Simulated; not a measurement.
## Single-point calculation of MoTe2

System: MoTe2 (P1, 6 atoms in the cell).
Method: DFT PBE, scalar-relativistic, plane waves, PAW, no spin polarisation.

The structure derives from an entry of the Crystallography Open Database. It belongs to a series of runs on one base structure; here: mode 7 (114.0 1/cm) frozen in, largest displacement +0.263 A. Figures and captions count atoms from 1; the log counts them from 0 in places.

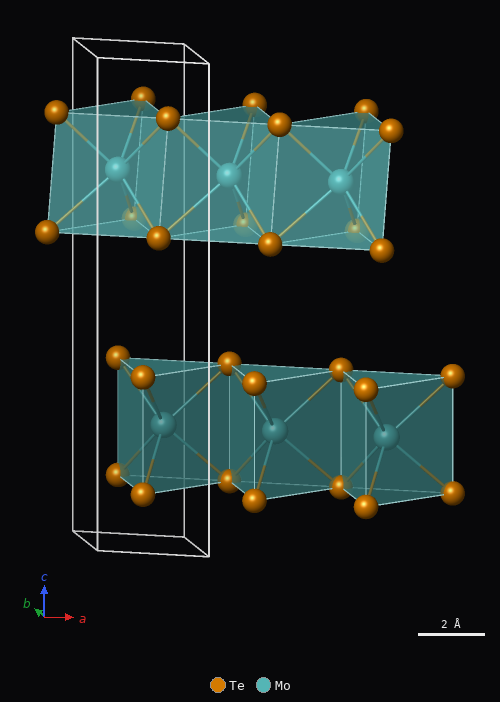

Figure 1. The input geometry (polyhedral view of the cell of the calculation, set on other vectors, repeated 3 × 1 × 1, seen slightly off an axis; polyhedra are completed across the faces of the cell).

## Results in brief

| quantity | value |
| --- | --- |
| outcome | converged |
| space group (tolerance 0.01 Å) | P1 (1) |
| electrons treated | 92 |
| free energy | −37833.0641 eV |
| Fermi energy | 11.129 eV |
| gap on the k-point mesh | 0.95 eV |
| pressure | 0.95 GPa |
| largest force (length of the vector) | 1.934 eV/Å |
| hardware | 2 threads of Intel Xeon (Granite Rapids), 192 GiB of memory available, shared host |
| wall time | 39 s (CPU time 77 s) |
| peak memory | 1.1 GiB |

## Input file
```yaml
crystal:
  lattice:
    - [3.5570664331, 0.0, 0.0]
    - [-1.7785332165, 3.080509894, 0.0]
    - [0.0, 0.0, 15.204718658]
  atoms:
    - { symbol: Te, position: [0.3333333333, 0.6666666667, 0.6310943552] }
    - { symbol: Te, position: [0.5843570692, 0.273078526, 0.1310943552] }
    - { symbol: Te, position: [0.3333333333, 0.6666666667, 0.8689056448] }
    - { symbol: Te, position: [0.7489762641, 0.3935881406, 0.3689056448] }
    - { symbol: Mo, position: [0.3333333333, 0.6666666667, 0.25] }
    - { symbol: Mo, position: [0.6666666667, 0.3333333333, 0.75] }
basis:
  ecutwfc: 420
kpoints:
  mp_grid: { grid: [12, 12, 2] }
hamiltonian:
  xc: pbe
scf:
  occupations: { method: gaussian, width: 0.05 }
output:
  forces: true
  stress: true
  eigenvalues: true
  write_density: true
  write_potential: true
  elf: true
  volumetric_format: npy
```

Launch command:
```bash
dft run input.yaml --threads 2 --pin off --max-ram 5120MiB --backend cpu --events-out ev --progress --plain --runs-dir out
```

## What the program printed
```
Engine: dft, x86_64-unknown-linux-gnu
Pseudopotentials: kind: paw
Pseudopotential: Te, paw, valence charge 16, recommended cutoff 420 eV (normal), Te.paw
Pseudopotential: Mo, paw, valence charge 14, recommended cutoff 420 eV (normal), Mo.paw
Functional definition: PBE
  parameter kappa = 0.804
  parameter beta = 0.06672455060314922
  exchange = pbe_x(kappa = kappa, mu = beta*pi^2/3)
  correlation = pbe_c(beta = beta)
Crystal: 6 atoms, lattice volume = 166.607 Å³
Basis set: ecut = 420 eV, 3201 PW (Γ), exchange–correlation on 48×48×216 points (8 copies of the dense FFT grid, shifted against one another)
Bands: 56, of which v1, the nominal top of the filled ones, is band 46 counted from 1 (45 counted from 0)
Symmetry: 1 space group operations
Space group: P1 (ITA 1), of the structure as read, at distance tolerance 5.5e-5 Å
k-points: 148 of 288 (time reversal used)
Non-local potential: Te, projectors of the file, l = 0: 2, l = 1: 2, l = 2: 2, l = 3: 2
Non-local potential: Mo, projectors of the file, l = 0: 3, l = 1: 2, l = 2: 2, l = 3: 1
PAW form: soft (Blöchl's): semilocal exchange-correlation on the pseudo side does not see the compensation charge
PAW one-centre angular grid: Te, 590 points (default); XC on 64 Gauss nodes
PAW one-centre angular grid: Mo, 590 points (default); XC on 64 Gauss nodes
Initial density: superposition of atomic densities (neutral atoms: chi_scale 0, normalization atom), corrected by the library's trained network
Initial wavefunctions: pseudopotential atomic-orbital guess
Functional: x = pbe(κ = 0.804, μ = 0.2195149727645171), c = pbe(β = 0.06672455060314922)
SCF iter   1: F=—  HF=-37833.054570 eV  |F-HF|=—  |Δ(HF+E_count)|=         —  Δρ=4.40e-3  dr2=2.25e-2  ethr=1.77e-3  ⟨swp⟩=7.7  Hψ=32679  notcnv=0  defer=2
preconditioner: auto → Resta (q_TF=auto, 2.471 Å⁻¹)  ε∞=6.6  [insulator: Δε(μ)=0.935 eV  Ē_g=7.272 eV  σ=0.050 eV  W_gap=1.00  n_scr=52 (ndim 8)  ℏωp=17.3 eV  f_vac=0.103  D(μ)=0.00/eV (n_scr^D=0)  ε∞_Penn≈6.6]
SCF iter   2: F=—  HF=-37833.061030 eV  |F-HF|=—  |Δ(HF+E_count)|=   6.46e-3  Δρ=2.56e-3  dr2=5.98e-3  ethr=2.45e-5  ⟨swp⟩=2.0  Hψ=12543  notcnv=0  defer=264
SCF iter   3: F=—  HF=-37833.063965 eV  |F-HF|=—  |Δ(HF+E_count)|=   2.94e-3  Δρ=1.21e-3  dr2=4.76e-3  ethr=6.50e-6  ⟨swp⟩=2.0  Hψ=11224  notcnv=0  defer=264
SCF iter   4: F=—  HF=-37833.064091 eV  |F-HF|=—  |Δ(HF+E_count)|=   1.26e-4  Δρ=1.86e-4  dr2=1.20e-4  ethr=5.18e-6  ⟨swp⟩=2.0  Hψ=9768  notcnv=0  defer=264
SCF iter   5: F=—  HF=-37833.064108 eV  |F-HF|=—  |Δ(HF+E_count)|=   1.62e-5  Δρ=1.05e-4  dr2=6.73e-5  ethr=1.30e-7  ⟨swp⟩=2.0  Hψ=10082  notcnv=0  defer=264
SCF iter   6: F=—  HF=-37833.064113 eV  |F-HF|=—  |Δ(HF+E_count)|=   5.98e-6  Δρ=7.38e-5  dr2=3.00e-5  ethr=7.31e-8  ⟨swp⟩=2.0  Hψ=9583  notcnv=0  defer=265
SCF iter   7: F=—  HF=-37833.064113 eV  |F-HF|=—  |Δ(HF+E_count)|=   8.97e-7  Δρ=2.68e-5  dr2=4.68e-6  ethr=3.26e-8  ⟨swp⟩=2.0  Hψ=9178  notcnv=0  defer=268
SCF iter   8: F=—  HF=-37833.064113 eV  |F-HF|=—  |Δ(HF+E_count)|=   2.91e-7  Δρ=1.19e-5  dr2=5.69e-7  ethr=5.09e-9  ⟨swp⟩=2.0  Hψ=9324  notcnv=0  defer=268
SCF iter   9: F=-37833.064113 eV  HF=-37833.064113 eV  |F-HF|=5.59e-8  |Δ(HF+E_count)|=   3.08e-7  Δρ=3.80e-6  dr2=3.52e-8  ethr=1.09e-10  ⟨swp⟩=13.6  Hψ=58704  notcnv=0
SCF 1 converged in 9 iterations: F = -37833.064113 eV  dr2 = 3.52e-8
  greatest PAW one-centre occupation: 0.998 electrons in one spin orbital (limit 2), on the Mo atom at site 4 (counted from 0), in its partial waves of l = 0
```

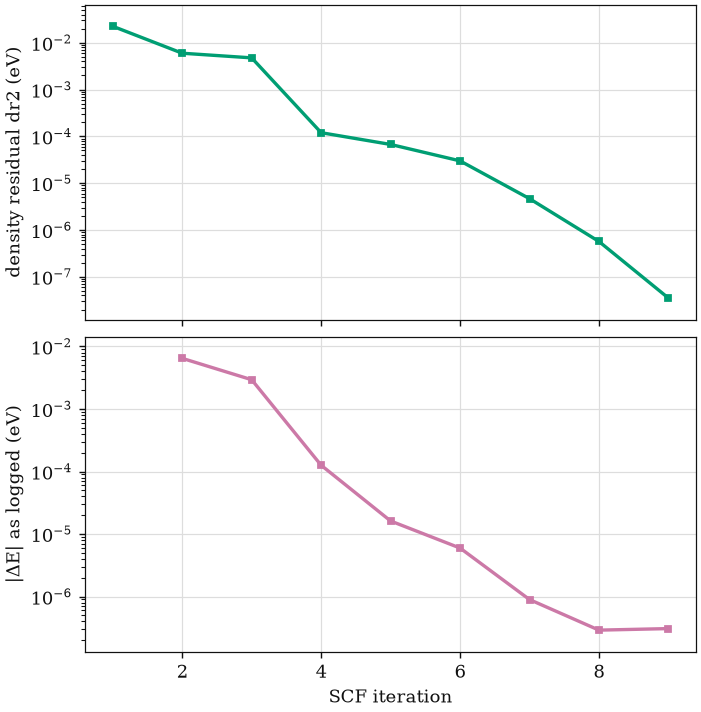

Figure 2. Convergence of the self-consistent field: density residual dr2 and size of the energy change against the SCF iteration. The residual falls at every step.

```
SCF converged after 9 iterations
Free energy (F): -37833.064113 eV
Harris-Foulkes:  -37833.064113 eV  (|F-HF|=5.59e-8)
Internal energy: -37833.064113 eV  (E = F + TS)
E sigma→0 (E₀):  -37833.064113 eV
Fermi energy:    11.128589 eV
--- Per-component energies (eV) ---
  E_band       = -1300.245891
  E_kinetic    = 1606.511447
  E_local      = -9087.374615  (includes V_loc(G=0)·N_el)
  E_nonlocal   = -952.556992
  E_hartree    = 4909.207898
  E_xc         = -864.271088
  E_vxc        = -874.836122  (∫ρ·V_xc dr)
  E_paw        = -25053.909336  (= ΣΔE_a)
  E_vpaw       = -1810.399462  (= ΣTr[D̂ρ^β])
  E_aug_tail   = -0.000650  (compensation charges beyond the density's cutoff)
  E_ewald      = -8390.670777
  E_smearing   = -0.000000  (= −TS)
  E_closure    = -0.000000  (closes the sum)
  Σ components = -37833.064113   (vs F -37833.064113, Δ=0.00e0)
--- Forces (eV/Å), atoms counted from 1 ---
  atom   1  Te     0.00387672     0.00364712     0.00250988
  atom   2  Te     0.78758994     1.12123790    -0.46625664
  atom   3  Te    -0.00340921    -0.00363439    -0.00202775
  atom   4  Te    -1.45709747    -1.12228991     0.59941324
  atom   5  Mo     0.66870437     0.00106081    -0.13335020
  atom   6  Mo     0.00033253    -0.00002241    -0.00028935
  max |Σ_I F_I| component: 3.11e-6 eV/Å
--- Stress (GPa, compression-positive) ---
        0.476902      -0.013611      -3.833632
       -0.013611       0.460166      -3.831591
       -3.833633      -3.831591       1.912664
  P = ⅓ Tr σ = 0.9499 GPa (9.499 kbar)
--- Band table (eV; the first three rows and the last of 148) ---
  k-point 0: bands = ["-50.1073", "-50.0946", "-25.9714", "-25.9604", "-25.9531", "-25.9504", "-25.9295", "-25.9295", "-25.9193", "-25.9193", "-25.9049", "-25.8950", "-25.8849", "-25.8796", "-25.8641", "-25.8625", "-25.8625", "-25.8569", "-25.8521", "-25.8521", "-25.8391", "-25.8305", "-24.2487", "-24.2453", "-24.1246", "-24.1246", "-24.1211", "-24.1090", "-2.0135", "-1.9063", "-1.1200", "-0.9483", "5.3463", "5.9728", "8.0378", "8.8767", "8.9225", "8.9451", "8.9452", "9.4718", "9.6743", "9.7109", "9.7115", "9.8894", "10.0018", "10.5483", "13.3517", "13.4332", "13.6117", "13.6123", "13.8647", "13.8708", "13.9686", "14.0484", "15.8342", "16.8381"]
  k-point 1: bands = ["-50.1073", "-50.0946", "-25.9714", "-25.9604", "-25.9531", "-25.9504", "-25.9295", "-25.9295", "-25.9193", "-25.9193", "-25.9049", "-25.8951", "-25.8849", "-25.8796", "-25.8641", "-25.8625", "-25.8625", "-25.8569", "-25.8521", "-25.8521", "-25.8391", "-25.8305", "-24.2487", "-24.2454", "-24.1246", "-24.1246", "-24.1211", "-24.1090", "-1.9753", "-1.9533", "-1.0427", "-1.0179", "5.6122", "5.6201", "8.4416", "8.7647", "8.8881", "8.9450", "8.9451", "9.2518", "9.6090", "9.6979", "9.7109", "9.7110", "10.3876", "10.4515", "13.3524", "13.4330", "13.6097", "13.6098", "13.8754", "13.8795", "13.9586", "14.0425", "16.3431", "16.4775"]
  k-point 2: bands = ["-50.1068", "-50.0941", "-25.9707", "-25.9595", "-25.9528", "-25.9500", "-25.9289", "-25.9281", "-25.9202", "-25.9180", "-25.9059", "-25.8956", "-25.8851", "-25.8801", "-25.8636", "-25.8630", "-25.8627", "-25.8562", "-25.8538", "-25.8522", "-25.8386", "-25.8298", "-24.2445", "-24.2412", "-24.1330", "-24.1269", "-24.1261", "-24.1133", "-1.9202", "-1.8135", "-1.0537", "-0.8852", "5.4510", "6.0748", "7.9699", "8.7021", "8.7336", "8.8903", "9.0217", "9.2684", "9.4903", "9.5856", "9.6620", "9.9531", "10.1799", "10.5119", "13.0043", "13.2341", "13.2788", "13.3870", "13.6208", "13.6751", "13.7029", "13.8977", "16.1661", "17.2494"]
  k-point 147: bands = ["-50.0995", "-50.0868", "-25.9704", "-25.9529", "-25.9500", "-25.9378", "-25.9378", "-25.9225", "-25.9194", "-25.9082", "-25.9009", "-25.8902", "-25.8879", "-25.8858", "-25.8728", "-25.8705", "-25.8652", "-25.8584", "-25.8538", "-25.8473", "-25.8323", "-25.8201", "-24.2488", "-24.2376", "-24.1877", "-24.1820", "-24.1476", "-24.1448", "-0.0495", "-0.0313", "0.2273", "0.2718", "5.2184", "5.2486", "6.0718", "6.0844", "7.2562", "7.2901", "8.2942", "8.3175", "8.8241", "8.9439", "9.8424", "9.9247", "10.2585", "10.3722", "11.9350", "11.9735", "12.2568", "12.3058", "13.6742", "13.7660", "13.8367", "14.2011", "14.6073", "14.8722"]
```

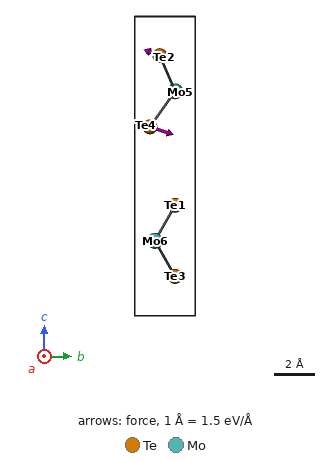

Figure 3. Forces on the atoms as pink arrows (ball-and-stick view of the cell of the calculation, set on other vectors, along the a axis; atoms are numbered from 1 in the order of the input); the smallest are left out. The largest act on Te4 (1.93 eV/Å); Te2 (1.45 eV/Å); Mo5 (0.68 eV/Å). The geometry is not a stationary point of this energy.

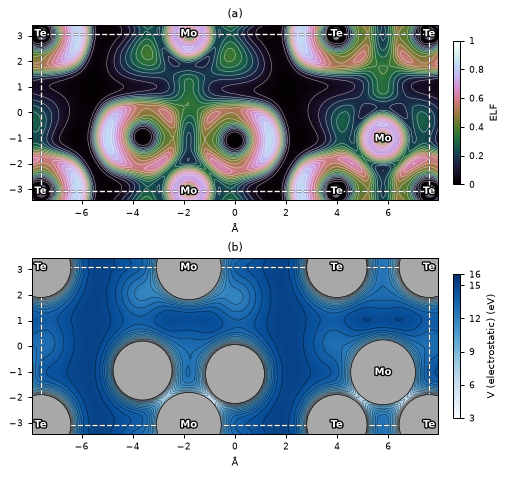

Figure 4. (a) ELF; (b) electrostatic potential energy of an electron on the (110) plane of the conventional cell. Grey discs, where drawn, cover atomic cores. The strong features right at Mo lie inside the PAW spheres (semicore, d or f shells) and say nothing about bonding. Outside the cores the potential energy rises away from the atoms and is highest about 2.7 Å from the nearest atoms; outside the discs it spans about 11 eV, and its zero is arbitrary. In a PAW calculation such maps are meaningful between the atoms, not at the nuclei.
